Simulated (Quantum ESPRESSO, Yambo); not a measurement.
# BeTe (F-43m): G0W0 with Yambo, start to end, part 3 of 3

Aim: the G0W0 gap of BeTe (F-43m) on PBE with spin-orbit coupling, step by step.

Quantum ESPRESSO 7.5 and Yambo 5.3.0; PBE and many-body steps on it, plane waves. Known limits of the many-body steps: not at the basis limit; coarse k mesh.

So far. Step 3 (Bands along the symmetry lines): The gap is 1.734 eV, as in the run before at this level. Step 4 (Empty states on the mesh, 4×4×4 mesh, 234 bands): On this mesh the gap is 1.734 eV.

**6. Screening and self-energy, 4×4×4 mesh, 234 bands, screening to 197.3 eV**

G0W0 replaces the xc potential by the self-energy, built once from these orbitals. Only a window of levels is corrected, while the sums run over the empty bands that the input names.

This step: G0W0 on PBE with spin-orbit coupling, plane waves, norm-conserving pseudopotentials.

gw1.in

```
HF_and_locXC
gw0
dyson
ppa
em1d
rim_cut
RandQpts= 1000000
RandGvec= 1 RL
EXXRLvcs= 88 Ry
VXCRLvcs= 352 Ry
Chimod= "HARTREE"
% BndsRnXp
 1 | 234 |
%
NGsBlkXp= 14.5 Ry
% LongDrXp
 1 | 1 | 1 |
%
% GbndRnge
 1 | 234 |
%
DysSolver= "n"
ExtendOut
PPAPntXp= 27.21138 eV
% QPkrange
 1 | 1 | 25 | 32 |
 7 | 7 | 25 | 32 |
%
```

Started as:

```sh
$ OMP_NUM_THREADS=2 mpirun -n 2 yambo -F gw1.in -J gw1 -C gw1 > gw1.log
```

Output:

```text
 Yambo, version 5.3.0

 [02] CORE Variables Setup
 =========================

  [... cell, symmetries and grids as in the set-up ...]

  [02.05] Energies & Occupations
  ==============================

  [X] === General ===
  [X] Electronic Temperature                        :  0.000000  0.000000 [eV K]
  [X] Bosonic    Temperature                        :  0.000000  0.000000 [eV K]
  [X] Finite Temperature mode                       : no
  [X] El. density                                   :  0.61673E+24 [cm-3]
  [X] Fermi Level                                   :  8.737735 [eV]

  [X] === Gaps and Widths ===
  [X] Conduction Band Min                           :  1.734287 [eV]
  [X] Valence Band Max                              :  0.000000 [eV]
  [X] Filled Bands                                  :  28
  [X] Empty Bands                                   :   29  234
  [X] Direct Gap                                    :  3.319578 [eV]
  [X] Direct Gap localized at k                     :  1
  [X] Indirect Gap                                  :  1.734287 [eV]
  [X] Indirect Gap between kpts                     :   1   7
  [X] Last valence band width                       :  3.339990 [eV]
  [X] 1st conduction band width                     :  3.211035 [eV]

 [03] Transferred momenta grid and indexing
 ==========================================

 IBZ Q-points                                      :   8
 BZ  Q-points                                      :   64

 K/Q-points units:
 rlu = crystal or reduced units; cc = cartesian coordinates; iku = interal k-units

 Q [1]          [rlu]:  0.000000  0.000000  0.000000
 Q [2]          [rlu]:  0.54651E-16  0.26895E-16  0.25000
 Q [3]          [rlu]: -0.10930E-15 -0.53790E-16 -0.50000
 Q [4]          [rlu]:  0.45585E-17  0.25000      0.25000
 Q [5]          [rlu]:  0.71568E-16  0.25000      0.50000
 Q [6]          [rlu]:  0.40755E-16  0.25000     -0.25000
 Q [7]          [rlu]: -0.91171E-17 -0.50000     -0.50000
 Q [8]          [rlu]:  0.250000 -0.500000 -0.250000

 [04] Coloumb potential Random Integration (RIM)
 ===============================================

  [04.01] RIM initialization
  ==========================

  * Diagonal components only detected *

  8 x (sBL volume)        :  0.101203 [a.u.]
  sBZ random points       :  1000000
  Points outside the sBZ  :   7968281
  RL volume               :  0.809622 [a.u.]
  Integrated volume       :  0.812845 [a.u.]

  [04.02] RIM integrals
  =====================

  Gamma point sphere radius             :  0.084531 [a.u.]
  Points outside the sphere             :   800476
  [Int_sBZ(q=0) 1/q^2]*(Vol_sBZ)^(-1/3) =:  7.776341
                                 should be <:  7.795600

  Summary of Coulomb integrals for non-metallic bands |Q|[au] RIM/Bare

  Q [1] 0.100000E-4 0.997530 * Q [2] 0.254239 1.068480
  Q [4] 0.293569 1.066792 * Q [6] 0.415170 1.029814
  Q [5] 0.486830 1.022655 * Q [3] 0.508477 1.020683
  Q [7] 0.587139 1.017590 * Q [8] 0.656441 1.014612

 [05] Dipoles
 ============

  [05.01] Setup: observables and procedures
  =========================================

 [06] Dynamic Dielectric Matrix (PPA)
 ====================================

 [WR./gw1//ndb.pp]---------------------------------------------------------------
  Brillouin Zone Q/K grids (IBZ/BZ)                :    8   64    8   64
  RL vectors                                       :   5209 [WF]
  Coulomb cutoff potential                         : none
  Electronic Temperature                           :  0.000000 [K]
  Bosonic    Temperature                           :  0.000000 [K]
  PPA    diel. fun.  energies                      : Perdew, Burke & Ernzerhof(X)+Perdew, Burke & Ernzerhof(C)
  wavefunctions                                    : Perdew, Burke & Ernzerhof(X)+Perdew, Burke & Ernzerhof(C)
  Global Gauge                                     : length
  X matrix size                                    :  307
  X band range                                     :    1  234
  X e/h energy range                               : -1.000000 -1.000000 [eV]
  X Time ordering                                  : R
  X Hxc Kernel                                     : HARTREE
  X Drude frequency                                :  0.000000  0.000000
  X poles                                          :  100.0000 [o/o]
  RL vectors in the sum                            :   5209
  [r,Vnl] included                                 : yes
  Field direction                                  :  0.577350E-5  0.577350E-5  0.577350E-5
  BZ energy Double Grid                            : no
  BZ energy DbGd points                            : 0
  BZ Q point size factor                           : -1.000000
  X Optical Averaged directions                    : none

 [07] Local Exchange-Correlation + Non-Local Fock
 ================================================

 [VXC] Plane waves :   34327
 [EXS] Plane waves :   4285

 QP @ state[ 1 ] K range:  1  1
 QP @ state[ 1 ] b range:   25   32
 QP @ state[ 2 ] K range:   7   7
 QP @ state[ 2 ] b range:   25   32

 [xc] Functional : Perdew, Burke & Ernzerhof(X)+Perdew, Burke & Ernzerhof(C)
 [xc] LIBXC used to calculate xc functional
  PP Number of Atomic Species                      :  2
  NLCC RL compoments                               :   34327
  PP Number of Atomic Species                      :  2
  NLCC RL compoments                               :   34327

 [xc] E_xc :  -22.85102 [Ha]
      E_xc :  -45.70204 [Ry]

  Local XC kind (lXC) : Perdew, Burke & Ernzerhof(X)+Perdew, Burke & Ernzerhof(C)
  Non-Local XC kind (nlXC) : Hartree-Fock

  Corrections @ K [1] :  [eV]
 <25|nlXC|25> = -14.89116 -0.13116E-17 <25|lXC|25> = -13.26302  0.14161E-15
 <26|nlXC|26> = -14.89117 -0.66930E-17 <26|lXC|26> = -13.26302  0.47201E-16
 <27|nlXC|27> = -14.89118 -0.10901E-16 <27|lXC|27> = -13.26302 -0.70804E-16
 <28|nlXC|28> = -14.89119  0.63301E-17 <28|lXC|28> = -13.26302 -0.94408E-16
 <29|nlXC|29> = -5.937654  0.30691E-17 <29|lXC|29> = -10.41708  0.14162E-15
 <30|nlXC|30> = -5.937653 -0.70847E-18 <30|lXC|30> = -10.41708  0.47205E-16
 <31|nlXC|31> = -5.907083  0.31530E-17 <31|lXC|31> = -10.43976  0.94420E-16
 <32|nlXC|32> = -5.906966 -0.47844E-17 <32|lXC|32> = -10.43976 -0.28323E-15

  Corrections @ K [7] :  [eV]
 <25|nlXC|25> = -14.80098  0.15129E-16 <25|lXC|25> = -11.96500 -0.11295E-19
 <26|nlXC|26> = -14.80102 -0.44692E-17 <26|lXC|26> = -11.96500 -0.17701E-16
 <27|nlXC|27> = -14.43012  0.33972E-17 <27|lXC|27> = -11.77102  0.11789E-16
 <28|nlXC|28> = -14.43012 -0.46812E-17 <28|lXC|28> = -11.77102 -0.70806E-16
 <29|nlXC|29> = -5.120909 -0.48915E-17 <29|lXC|29> = -8.958094  0.47206E-16
 <30|nlXC|30> = -5.120909  0.14449E-17 <30|lXC|30> = -8.958094 -0.23604E-16
 <31|nlXC|31> = -5.807418  0.64311E-17 <31|lXC|31> = -9.790287  0.14162E-15
 <32|nlXC|32> = -5.807435 -0.13707E-17 <32|lXC|32> = -9.790288 -0.11803E-16

 [08] Dyson equation: Newton solver
 ==================================

  [08.01] G0W0 (W PPA)
  ====================

  [  GW  ] Bands range     :    1  234
  [GW/PPA] G damping       :  0.100000 [eV]

  QP @ state[ 1 ] K range:  1  1
  QP @ state[ 1 ] b range:   25   32
  QP @ state[ 2 ] K range:   7   7
  QP @ state[ 2 ] b range:   25   32

   Sc/G bands                                       :    1  234
   Sc/G damping                                     :  0.100000 ev
   Sc bands terminator                              : no
   Sx RL components                                 :   4285

   QP @ state[ 1 ] K range                          :  1  1
   QP @ state[ 1 ] b range                          :   25   32
   QP @ state[ 2 ] K range                          :   7   7
   QP @ state[ 2 ] b range                          :   25   32
   GF energies kind                                 : Perdew, Burke & Ernzerhof(X)+Perdew, Burke & Ernzerhof(C)
   GF WF`s kind                                     : Perdew, Burke & Ernzerhof(X)+Perdew, Burke & Ernzerhof(C)
   Xs energies kind                                 : Perdew, Burke & Ernzerhof(X)+Perdew, Burke & Ernzerhof(C)
   Xs WF`s kind                                     : Perdew, Burke & Ernzerhof(X)+Perdew, Burke & Ernzerhof(C)

 [11] Game Over & Game summary
```

Numbers from this step:

```
G0W0 gap on the points computed              : 2.488 eV
starting gap on the mesh                     : 1.734 eV
k of the valence top                         : 0, 0, 0
k of the conduction bottom                   : 0, -0.5, -0.5
least direct G0W0 gap on the computed points : 4.323 eV
Z at the valence top                         : 0.8064
Z at the conduction bottom                   : 0.8169
```

The gap on the mesh goes from 1.73 eV to 2.49 eV, a correction of +0.75 eV.

Limits: finite bands, cutoff and mesh; coarse k mesh. v1 is the top filled band, c1 the lowest empty one. The levels before and after the correction (eV, zero at the valence-band top of each column):

```csv
,conduction bottom,valence top
Kohn-Sham,1.73,0.00
G0W0,2.49,0.00
```

```csv
,level,energy (eV)
Kohn-Sham,Γ v3-v1,0.000
Kohn-Sham,Γ c1-c2,3.320
Kohn-Sham,Γ c3,3.381
Kohn-Sham,(0 -0.5 -0.5) v3,-3.069
Kohn-Sham,(0 -0.5 -0.5) v2-v1,-2.674
Kohn-Sham,(0 -0.5 -0.5) c1-c2,1.734
Kohn-Sham,(0 -0.5 -0.5) c3,2.417
G0W0,Γ v3-v1,0.000
G0W0,Γ c1-c2,4.324
G0W0,Γ c3,4.391
G0W0,(0 -0.5 -0.5) v3,-3.272
G0W0,(0 -0.5 -0.5) v2-v1,-2.877
G0W0,(0 -0.5 -0.5) c1-c2,2.488
G0W0,(0 -0.5 -0.5) c3,3.256
```

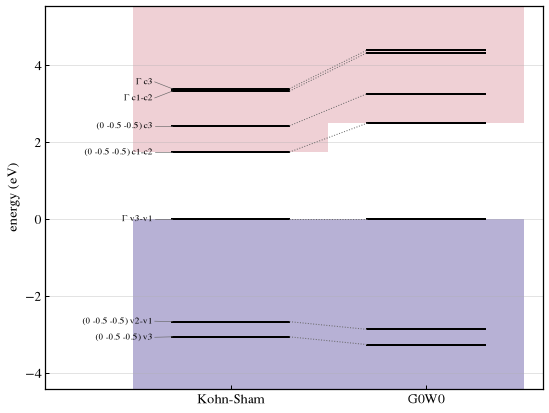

Levels before and after the correction. Shaded: valence and conduction bands.

**7. Where the time went**

Times are wall times on the hardware named with each run, good to a factor of about two.

```csv
step,time,memory (GiB)
ground state,26 s,0.51
bands along the symmetry lines,21 s,0.36
empty states on the mesh,53 s,0.89
```

**8. Outcome**

```yaml
pbe_gap: 1.73 eV, indirect
g0w0_gap_on_the_mesh: 2.49 eV
gw_settings: 4×4×4 mesh, 234 bands, screening to 197.3 eV, Godby-Needs plasmon pole
known_limits: not at the basis limit; coarse k mesh
```

G0W0 moves the gap on the mesh from 1.73 eV to 2.49 eV (+0.75 eV), with Z of 0.81 and 0.82 at the edges. Only 2 of the mesh's irreducible points were corrected, so a valley elsewhere could overtake. The dearest step here is «screening and self-energy». Against experiment, by G0W0@PBE: the gap of 2.49 eV lies −0.21 eV from the measured 2.7 eV (indirect, quoted 1997); the gap of 2.49 eV lies −0.31 eV from the measured 2.8 eV (indirect, quoted 1997). The calculation has static nuclei and no excitons; a measured gap holds zero-point and thermal motion, which mostly lowers it. Bands and cutoff are finite, so the gap is not at the basis limit. The miss can reach some tenths of an eV and take either sign; the mesh is an error of its own. In the G0W0 run levels were corrected at 2 k points alone, so a gap called «on the mesh» is the least over those, and an edge elsewhere would be missed. The 4×4×4 mesh is coarse for this cell, which bears on the long-range parts of exchange and screening.

[Paths, hosts, dates, memory and timing lines, banners, echoed tables and standing remarks are left out of the program output.]

[Logs are printed without paths, hosts, clocks, repeated set-up lines and the standing remarks that a program may print on its own settings, such as how far it seeks lower states.]

[Runs of the session that timed out or met a known fault of the program may be left out.]

[Hosts, paths, dates, database ids (printed as entryN), source tags and the programs' standing remarks are cut or masked in the printed files.]
